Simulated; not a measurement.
# Sc on the V site in Li₃VO₄: how the atoms around it move

Sc on the V site in Li₃VO₄, a crystal with space group Pmn2₁: charge state −3, in a supercell of 64 atoms whose total spin moment was set to 1 μB. The atoms were relaxed with PBEsol.

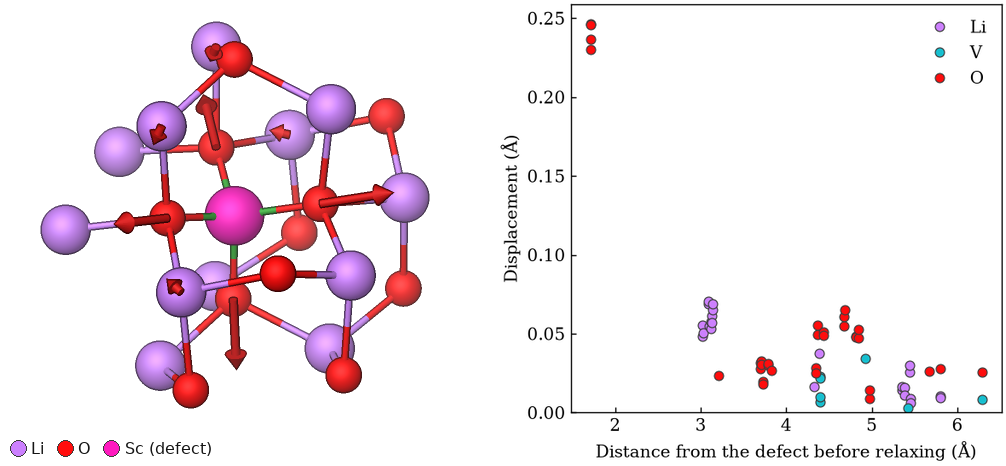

Left: the surroundings of the defect before relaxing, with arrows 6 times as long as the displacements. Right: how far each other atom moves.

The nearest neighbours of the Sc atom are four O. Their distance from it grows from 1.71 to 1.95 Å on average. The largest displacement of another atom is 0.25 Å; beyond 4.8 Å, half the shortest distance between a defect and its periodic image, no atom moves by more than 0.06 Å.

Cost of the run (relaxation of atoms, PBEsol, spin-polarised, Li24ScV7O32, 64 atoms, charge -3, k-mesh 1×1×1, cutoff 420 eV): 9.9 min of wall time on 4 threads of Arm Neoverse V1, shared host.
